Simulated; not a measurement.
Geometry relaxation of WS2 (part 1 of 2)

System: WS2 (6 atoms in the cell).
Method: DFT PBEsol, scalar-relativistic, plane waves, PAW, no spin polarisation.

The structure derives from an entry of the Crystallography Open Database. It belongs to a series of runs on one base structure; here: all S atoms moved 0.3 A in one direction; relaxed back.

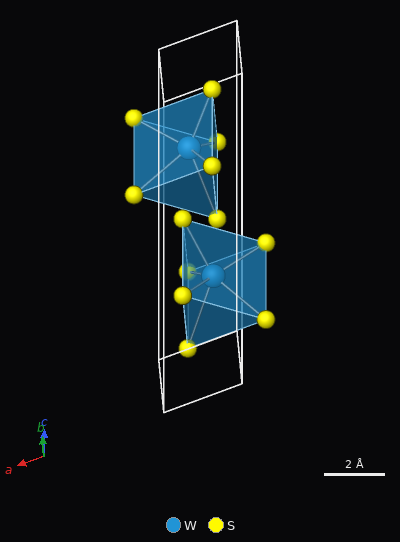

Fig. 1: The input geometry (polyhedral view of the cell of the calculation, seen at an oblique angle; polyhedra are completed across the faces of the cell). An atom can appear more than once, as a periodic image.

### The input
```yaml
crystal:
  lattice:
    - [3.1461313721, 0.0, 0.0]
    - [-1.5730656861, 2.7246296919, 0.0]
    - [0.0, 0.0, 12.6917303819]
  atoms:
    - { symbol: W, position: [0.3240203853, 0.6582763682, 0.2656035245] }
    - { symbol: W, position: [0.6573537186, 0.3249430349, 0.7656035245] }
    - { symbol: S, position: [0.3379898074, 0.6708618159, 0.618687344] }
    - { symbol: S, position: [0.6713231407, 0.3375284826, 0.118687344] }
    - { symbol: S, position: [0.3379898074, 0.6708618159, 0.8657091316] }
    - { symbol: S, position: [0.6713231407, 0.3375284826, 0.3657091316] }
basis:
  ecutwfc: 420
kpoints:
  mp_grid: { grid: [12, 12, 2] }
hamiltonian:
  xc: pbesol
scf:
  occupations: { method: gaussian, width: 0.05 }
output:
  forces: true
  stress: true
  eigenvalues: true
relax:
  adjacent_minimum: "off"
  f_tol: 0.01
  max_steps: 80
  cell: { stress_tol: 0.1 }
```

Command:
```bash
dft run input.yaml --threads 2 --pin off --max-ram 5120MiB --backend cpu --events-out ev --progress --plain --runs-dir out
```

### What the program printed
```
Engine: dft, x86_64-unknown-linux-gnu
Pseudopotentials: kind: paw
Pseudopotential: W, paw, valence charge 14, recommended cutoff 420 eV (normal), W.paw
Pseudopotential: S, paw, valence charge 6, recommended cutoff 420 eV (normal), S.paw
Functional definition: PBEsol
  exchange = pbesol_x
  correlation = pbesol_c
Crystal: 6 atoms, lattice volume = 108.794 Å³
Basis set: ecut = 420 eV, 2107 PW (Γ), exchange–correlation on 48×48×180 points (8 copies of the dense FFT grid, shifted against one another)
Bands: 32, of which v1, the nominal top of the filled ones, is band 26 counted from 1 (25 counted from 0)
Symmetry: 1 space group operations
Space group: P1 (ITA 1), of the structure as read, at distance tolerance 4.8e-5 Å
k-points: 148 of 288 (time reversal used)
Non-local potential: W, projectors of the file, l = 0: 3, l = 1: 2, l = 2: 2, l = 3: 1
Non-local potential: S, projectors of the file, l = 0: 2, l = 1: 2, l = 2: 2
PAW form: soft (Blöchl's): semilocal exchange-correlation on the pseudo side does not see the compensation charge
PAW frozen core: W, regenerated for the run's functional, and the local potential with it (the file was generated under x = pbe(κ = 0.804, μ = 0.2195149727645171), c = pbe(β = 0.06672455060314922))
PAW frozen core: S, regenerated for the run's functional, and the local potential with it (the file was generated under x = pbe(κ = 0.804, μ = 0.2195149727645171), c = pbe(β = 0.06672455060314922))
PAW one-centre angular grid: W, 590 points (default); XC on 64 Gauss nodes
PAW one-centre angular grid: S, 110 points (default); XC on 64 Gauss nodes
Initial density: superposition of atomic densities (neutral atoms: chi_scale 0, normalization atom), corrected by the library's trained network
Initial wavefunctions: pseudopotential atomic-orbital guess
Functional: x = pbesol(κ = 0.804, μ = 0.12345679012345678), c = pbesol(β = 0.046)
SCF iter   1: F=—  HF=-24055.318865 eV  |F-HF|=—  |Δ(HF+E_count)|=         —  Δρ=8.12e-3  dr2=1.13e-1  ethr=1.77e-3  ⟨swp⟩=6.3  Hψ=22319  notcnv=0
preconditioner: auto → LDOS  [insulator: Δε(μ)=0.145 eV  Ē_g=8.286 eV  σ=0.050 eV  W_gap=0.51  n_scr=26 (ndim 8)  ℏωp=21.4 eV  f_vac=0.024  D(μ)=0.60/eV (n_scr^D=4)  ε∞_Penn≈7.6  β→1.0]
SCF iter   2: F=—  HF=-24055.384107 eV  |F-HF|=—  |Δ(HF+E_count)|=   6.52e-2  Δρ=1.23e-2  dr2=5.44e-1  ethr=2.17e-4  ⟨swp⟩=3.0  Hψ=9525  notcnv=0  defer=265  recentre
SCF iter   3: F=—  HF=-24055.304772 eV  |F-HF|=—  |Δ(HF+E_count)|=   7.93e-2  Δρ=3.22e-3  dr2=1.85e-2  ethr=2.17e-4  ⟨swp⟩=3.0  Hψ=8068  notcnv=0  defer=265
SCF iter   4: F=—  HF=-24055.304479 eV  |F-HF|=—  |Δ(HF+E_count)|=   2.93e-4  Δρ=4.95e-4  dr2=4.84e-4  ethr=3.55e-5  ⟨swp⟩=1.2  Hψ=5895  notcnv=0  defer=265
SCF iter   5: F=—  HF=-24055.304461 eV  |F-HF|=—  |Δ(HF+E_count)|=   1.81e-5  Δρ=9.14e-5  dr2=1.02e-5  ethr=9.31e-7  ⟨swp⟩=2.0  Hψ=6545  notcnv=0  defer=265
SCF iter   6: F=—  HF=-24055.304460 eV  |F-HF|=—  |Δ(HF+E_count)|=   4.85e-7  Δρ=2.58e-5  dr2=2.02e-6  ethr=1.96e-8  ⟨swp⟩=2.0  Hψ=7990  notcnv=0  defer=265
SCF iter   7: F=—  HF=-24055.304460 eV  |F-HF|=—  |Δ(HF+E_count)|=   7.60e-8  Δρ=1.34e-5  dr2=8.91e-7  ethr=3.88e-9  ⟨swp⟩=2.0  Hψ=6579  notcnv=0  defer=265
SCF iter   8: F=-24055.304460 eV  HF=-24055.304460 eV  |F-HF|=3.85e-8  |Δ(HF+E_count)|=   2.24e-8  Δρ=5.38e-6  dr2=7.18e-8  ethr=1.92e-10  ⟨swp⟩=9.1  Hψ=21145  notcnv=0
SCF 1 converged in 8 iterations: F = -24055.304460 eV  dr2 = 7.18e-8
  greatest PAW one-centre occupation: 1.000 electrons in one spin orbital (limit 2), on the W atom at site 1 (counted from 0), in its partial waves of l = 0
relax step   1: F+E_penalty+E_count = -24055.30446008 eV  Δ(F+E_penalty+E_count) = +0.000e0 eV  max|allowed force component| = 8.966e0 eV/Å  Δτ_max = 0.0000 Å  P = +8.521 GPa  Ω = 108.794 Å³  (8 SCF iters, dr2 threshold 1.00e-7 eV, accepted)
Crystal: 6 atoms, lattice volume = 107.428 Å³
Basis set: ecut = 420 eV, 2073 PW (Γ), exchange–correlation on 48×48×180 points (8 copies of the dense FFT grid, shifted against one another)
Initial density: handed on by an earlier stage of this run
Initial wavefunctions: those handed on with the density
iter 1 solved again at ethr=9.28e-4 eV; its pass at ethr=3.10e-3 eV (dr2=4.83e-1 eV) is discarded
SCF iter   1: F=—  HF=-24058.220304 eV  |F-HF|=—  |Δ(HF+E_count)|=         —  Δρ=1.73e-2  dr2=4.91e-1  ethr=9.28e-4  ⟨swp⟩=1.0  Hψ=29057  notcnv=0
preconditioner: auto → Resta (q_TF=auto, 2.418 Å⁻¹)  ε∞=7.2  [insulator: Δε(μ)=1.088 eV  Ē_g=8.612 eV  σ=0.050 eV  W_gap=1.00  n_scr=26 (ndim 8)  ℏωp=21.5 eV  f_vac=0.020  D(μ)=0.00/eV (n_scr^D=0)  ε∞_Penn≈7.2]
SCF iter   2: F=—  HF=-24058.122817 eV  |F-HF|=—  |Δ(HF+E_count)|=   9.75e-2  Δρ=7.98e-3  dr2=5.92e-2  ethr=9.28e-4  ⟨swp⟩=2.4  Hψ=7072  notcnv=0
SCF iter   3: F=—  HF=-24058.109206 eV  |F-HF|=—  |Δ(HF+E_count)|=   1.36e-2  Δρ=2.26e-3  dr2=4.37e-3  ethr=1.14e-4  ⟨swp⟩=2.3  Hψ=7704  notcnv=0  defer=2
SCF iter   4: F=—  HF=-24058.108857 eV  |F-HF|=—  |Δ(HF+E_count)|=   3.49e-4  Δρ=5.62e-4  dr2=5.71e-4  ethr=8.40e-6  ⟨swp⟩=2.3  Hψ=7468  notcnv=0  defer=1
SCF iter   5: F=—  HF=-24058.108779 eV  |F-HF|=—  |Δ(HF+E_count)|=   7.74e-5  Δρ=2.12e-4  dr2=9.03e-5  ethr=1.10e-6  ⟨swp⟩=2.1  Hψ=6763  notcnv=0  defer=1
SCF iter   6: F=—  HF=-24058.108797 eV  |F-HF|=—  |Δ(HF+E_count)|=   1.79e-5  Δρ=5.65e-5  dr2=4.66e-6  ethr=1.74e-7  ⟨swp⟩=2.1  Hψ=6228  notcnv=0  defer=1
SCF iter   7: F=-24058.108801 eV  HF=-24058.108801 eV  |F-HF|=1.07e-7  |Δ(HF+E_count)|=   3.48e-6  Δρ=9.03e-6  dr2=1.33e-7  ethr=1.15e-9  ⟨swp⟩=7.2  Hψ=21821  notcnv=0
SCF 2 converged in 7 iterations: F = -24058.108801 eV  dr2 = 1.33e-7
  greatest PAW one-centre occupation: 1.000 electrons in one spin orbital (limit 2), on the W atom at site 0 (counted from 0), in its partial waves of l = 0
relax step   2: F+E_penalty+E_count = -24058.10880103 eV  Δ(F+E_penalty+E_count) = -2.804e0 eV  max|allowed force component| = 7.665e-1 eV/Å  Δτ_max = 0.1980 Å  P = +4.153 GPa  Ω = 107.428 Å³  energy of the carried Pulay correction = +2.268e-4 eV  (7 SCF iters, dr2 threshold 6.00e-7 eV, accepted)
Crystal: 6 atoms, lattice volume = 109.460 Å³
Basis set: ecut = 420 eV, 2139 PW (Γ), exchange–correlation on 48×48×180 points (8 copies of the dense FFT grid, shifted against one another)
iter 1 solved again at ethr=9.88e-6 eV; its pass at ethr=3.10e-3 eV (dr2=5.14e-3 eV) is discarded
SCF iter   1: F=—  HF=-24058.142916 eV  |F-HF|=—  |Δ(HF+E_count)|=         —  Δρ=1.99e-3  dr2=4.72e-3  ethr=9.88e-6  ⟨swp⟩=2.0  Hψ=28067  notcnv=0
preconditioner: auto → Resta (q_TF=auto, 2.410 Å⁻¹)  ε∞=7.2  [insulator: Δε(μ)=1.154 eV  Ē_g=8.555 eV  σ=0.050 eV  W_gap=1.00  n_scr=26 (ndim 8)  ℏωp=21.3 eV  f_vac=0.030  D(μ)=0.00/eV (n_scr^D=0)  ε∞_Penn≈7.2]
SCF iter   2: F=—  HF=-24058.142087 eV  |F-HF|=—  |Δ(HF+E_count)|=   8.28e-4  Δρ=1.06e-3  dr2=1.06e-3  ethr=9.08e-6  ⟨swp⟩=2.0  Hψ=6586  notcnv=0
SCF iter   3: F=—  HF=-24058.141893 eV  |F-HF|=—  |Δ(HF+E_count)|=   1.94e-4  Δρ=2.85e-4  dr2=2.38e-4  ethr=2.04e-6  ⟨swp⟩=2.0  Hψ=6983  notcnv=0
SCF iter   4: F=—  HF=-24058.141836 eV  |F-HF|=—  |Δ(HF+E_count)|=   5.71e-5  Δρ=1.01e-4  dr2=1.72e-5  ethr=4.57e-7  ⟨swp⟩=2.0  Hψ=5897  notcnv=0
SCF iter   5: F=—  HF=-24058.141848 eV  |F-HF|=—  |Δ(HF+E_count)|=   1.20e-5  Δρ=2.87e-5  dr2=2.43e-6  ethr=3.31e-8  ⟨swp⟩=2.0  Hψ=7023  notcnv=0
SCF iter   6: F=—  HF=-24058.141849 eV  |F-HF|=—  |Δ(HF+E_count)|=   1.40e-6  Δρ=1.53e-5  dr2=6.14e-7  ethr=1.15e-9  ⟨swp⟩=7.2  Hψ=21503  notcnv=0
SCF iter   7: F=-24058.141849 eV  HF=-24058.141849 eV  |F-HF|=2.09e-8  |Δ(HF+E_count)|=   1.34e-7  Δρ=4.32e-6  dr2=5.50e-8  ethr=1.15e-9  ⟨swp⟩=5.2  Hψ=16970  notcnv=0
SCF 3 converged in 7 iterations: F = -24058.141849 eV  dr2 = 5.50e-8
relax step   3: F+E_penalty+E_count = -24058.14184920 eV  Δ(F+E_penalty+E_count) = -3.305e-2 eV  max|allowed force component| = 4.293e-1 eV/Å  Δτ_max = 0.0229 Å  P = +2.357 GPa  Ω = 109.460 Å³  energy of the carried Pulay correction = -1.094e-4 eV  (7 SCF iters, dr2 threshold 6.00e-7 eV, accepted)
Crystal: 6 atoms, lattice volume = 109.432 Å³
Basis set: ecut = 420 eV, 2143 PW (Γ), exchange–correlation on 48×48×180 points (8 copies of the dense FFT grid, shifted against one another)
iter 1 solved again at ethr=1.52e-5 eV; its pass at ethr=3.10e-3 eV (dr2=7.91e-3 eV) is discarded
SCF iter   1: F=—  HF=-24058.158436 eV  |F-HF|=—  |Δ(HF+E_count)|=         —  Δρ=2.38e-3  dr2=7.45e-3  ethr=1.52e-5  ⟨swp⟩=2.1  Hψ=23509  notcnv=0
preconditioner: auto → Resta (q_TF=auto, 2.410 Å⁻¹)  ε∞=7.3  [insulator: Δε(μ)=1.122 eV  Ē_g=8.483 eV  σ=0.050 eV  W_gap=1.00  n_scr=26 (ndim 8)  ℏωp=21.3 eV  f_vac=0.024  D(μ)=0.00/eV (n_scr^D=0)  ε∞_Penn≈7.3]
SCF iter   2: F=—  HF=-24058.157125 eV  |F-HF|=—  |Δ(HF+E_count)|=   1.31e-3  Δρ=1.10e-3  dr2=9.36e-4  ethr=1.43e-5  ⟨swp⟩=2.1  Hψ=6004  notcnv=0
SCF iter   3: F=—  HF=-24058.156881 eV  |F-HF|=—  |Δ(HF+E_count)|=   2.45e-4  Δρ=5.05e-4  dr2=2.26e-4  ethr=1.80e-6  ⟨swp⟩=2.6  Hψ=7220  notcnv=0
SCF iter   4: F=—  HF=-24058.156772 eV  |F-HF|=—  |Δ(HF+E_count)|=   1.08e-4  Δρ=7.21e-5  dr2=1.12e-5  ethr=4.35e-7  ⟨swp⟩=2.3  Hψ=7036  notcnv=0
SCF iter   5: F=—  HF=-24058.156773 eV  |F-HF|=—  |Δ(HF+E_count)|=   2.30e-7  Δρ=2.75e-5  dr2=2.38e-6  ethr=2.15e-8  ⟨swp⟩=2.1  Hψ=6422  notcnv=0
SCF iter   6: F=-24058.156773 eV  HF=-24058.156773 eV  |F-HF|=3.56e-7  |Δ(HF+E_count)|=   2.75e-7  Δρ=1.18e-5  dr2=5.89e-7  ethr=1.15e-9  ⟨swp⟩=6.6  Hψ=20545  notcnv=0
SCF 4 converged in 6 iterations: F = -24058.156773 eV  dr2 = 5.89e-7
relax step   4: F+E_penalty+E_count = -24058.15677260 eV  Δ(F+E_penalty+E_count) = -1.492e-2 eV  max|allowed force component| = 2.982e-1 eV/Å  Δτ_max = 0.0368 Å  P = -0.029 GPa  Ω = 109.432 Å³  energy of the carried Pulay correction = -1.050e-4 eV  (6 SCF iters, dr2 threshold 6.00e-7 eV, accepted)
Crystal: 6 atoms, lattice volume = 109.045 Å³
iter 1 solved again at ethr=1.44e-6 eV; its pass at ethr=3.10e-3 eV (dr2=7.48e-4 eV) is discarded
SCF iter   1: F=—  HF=-24058.160001 eV  |F-HF|=—  |Δ(HF+E_count)|=         —  Δρ=7.68e-4  dr2=7.36e-4  ethr=1.44e-6  ⟨swp⟩=3.1  Hψ=25591  notcnv=0
preconditioner: auto → Resta (q_TF=auto, 2.412 Å⁻¹)  ε∞=7.3  [insulator: Δε(μ)=1.111 eV  Ē_g=8.478 eV  σ=0.050 eV  W_gap=1.00  n_scr=26 (ndim 8)  ℏωp=21.3 eV  f_vac=0.023  D(μ)=0.00/eV (n_scr^D=0)  ε∞_Penn≈7.3]
SCF iter   2: F=—  HF=-24058.159864 eV  |F-HF|=—  |Δ(HF+E_count)|=   1.37e-4  Δρ=3.78e-4  dr2=1.11e-4  ethr=1.42e-6  ⟨swp⟩=2.2  Hψ=6159  notcnv=0
SCF iter   3: F=—  HF=-24058.159796 eV  |F-HF|=—  |Δ(HF+E_count)|=   6.87e-5  Δρ=1.17e-4  dr2=1.54e-5  ethr=2.13e-7  ⟨swp⟩=2.4  Hψ=6729  notcnv=0
SCF iter   4: F=—  HF=-24058.159795 eV  |F-HF|=—  |Δ(HF+E_count)|=   5.21e-7  Δρ=3.05e-5  dr2=3.35e-6  ethr=2.96e-8  ⟨swp⟩=2.2  Hψ=6734  notcnv=0
SCF iter   5: F=-24058.159795 eV  HF=-24058.159795 eV  |F-HF|=1.49e-7  |Δ(HF+E_count)|=   1.65e-7  Δρ=1.34e-5  dr2=3.40e-7  ethr=1.15e-9  ⟨swp⟩=4.9  Hψ=20832  notcnv=0
SCF 5 converged in 5 iterations: F = -24058.159795 eV  dr2 = 3.40e-7
relax step   5: F+E_penalty+E_count = -24058.15979539 eV  Δ(F+E_penalty+E_count) = -3.023e-3 eV  max|allowed force component| = 3.661e-3 eV/Å  Δτ_max = 0.0110 Å  P = +0.019 GPa  Ω = 109.045 Å³  energy of the carried Pulay correction = -4.142e-5 eV  (5 SCF iters, dr2 threshold 6.00e-7 eV, accepted)
Initial wavefunctions: pseudopotential atomic-orbital guess (no wavefunctions were taken with the density)
iter 1 solved again at ethr=2.48e-7 eV; its pass at ethr=3.10e-3 eV (dr2=1.29e-4 eV) is discarded
SCF iter   1: F=—  HF=-24058.159871 eV  |F-HF|=—  |Δ(HF+E_count)|=         —  Δρ=2.66e-5  dr2=3.40e-7  ethr=2.48e-7  ⟨swp⟩=3.2  Hψ=35006  notcnv=0
preconditioner: auto → Resta (q_TF=auto, 2.412 Å⁻¹)  ε∞=7.3  [insulator: Δε(μ)=1.112 eV  Ē_g=8.477 eV  σ=0.050 eV  W_gap=1.00  n_scr=26 (ndim 8)  ℏωp=21.3 eV  f_vac=0.023  D(μ)=0.00/eV (n_scr^D=0)  ε∞_Penn≈7.3]
SCF iter   2: F=—  HF=-24058.159830 eV  |F-HF|=—  |Δ(HF+E_count)|=   4.14e-5  Δρ=1.46e-5  dr2=1.87e-7  ethr=6.54e-10  ⟨swp⟩=2.9  Hψ=8669  notcnv=0
SCF iter   3: F=—  HF=-24058.159831 eV  |F-HF|=—  |Δ(HF+E_count)|=   1.40e-6  Δρ=4.50e-6  dr2=4.01e-8  ethr=3.59e-10  ⟨swp⟩=2.0  Hψ=6792  notcnv=0
SCF iter   4: F=—  HF=-24058.159831 eV  |F-HF|=—  |Δ(HF+E_count)|=   2.58e-8  Δρ=2.53e-6  dr2=2.41e-9  ethr=7.72e-11  ⟨swp⟩=2.0  Hψ=7234  notcnv=0
SCF iter   5: F=-24058.159831 eV  HF=-24058.159831 eV  |F-HF|=4.97e-9  |Δ(HF+E_count)|=   4.42e-8  Δρ=8.12e-7  dr2=1.83e-10  ethr=1.00e-12  ⟨swp⟩=4.3  Hψ=21577  notcnv=0
SCF 6 converged in 5 iterations: F = -24058.159831 eV  dr2 = 1.83e-10
relax step   6: F+E_penalty+E_count = -24058.15983123 eV  Δ(F+E_penalty+E_count) = -3.584e-5 eV  max|allowed force component| = 3.743e-3 eV/Å  Δτ_max = 0.0000 Å  P = +0.018 GPa  Ω = 109.045 Å³  stress off target by 3.46e-2 GPa  SCF on the basis re-selected at this cell (its energy is not comparable with the rows above)  (5 SCF iters)
```

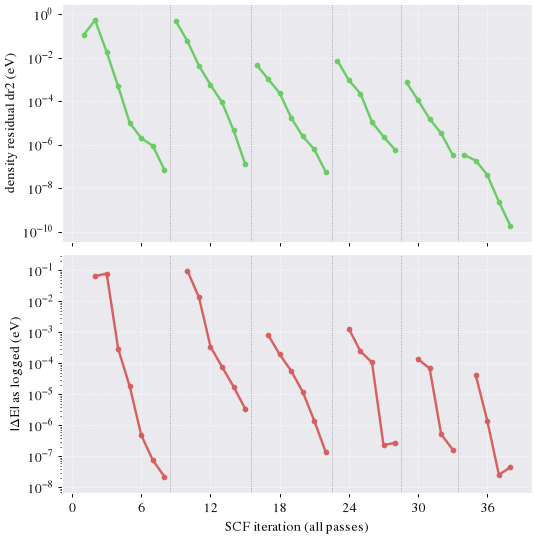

Fig. 2: Convergence of the self-consistent field: density residual dr2 and size of the energy change against the SCF iteration. The dotted lines part the SCF passes of the relaxation: geometry steps, rejected trials and re-solves on a re-selected basis. The 6 passes take 5 to 8 iterations each, 38 in all.

Run time: the PBEsol cell relaxation behind this (6 atoms in its input) took 2 min of wall time on 2 threads of AMD EPYC 7R43 (Zen 3), with a peak memory of 0.71 GiB. The host was shared, so the time is rough. The program was a development build.
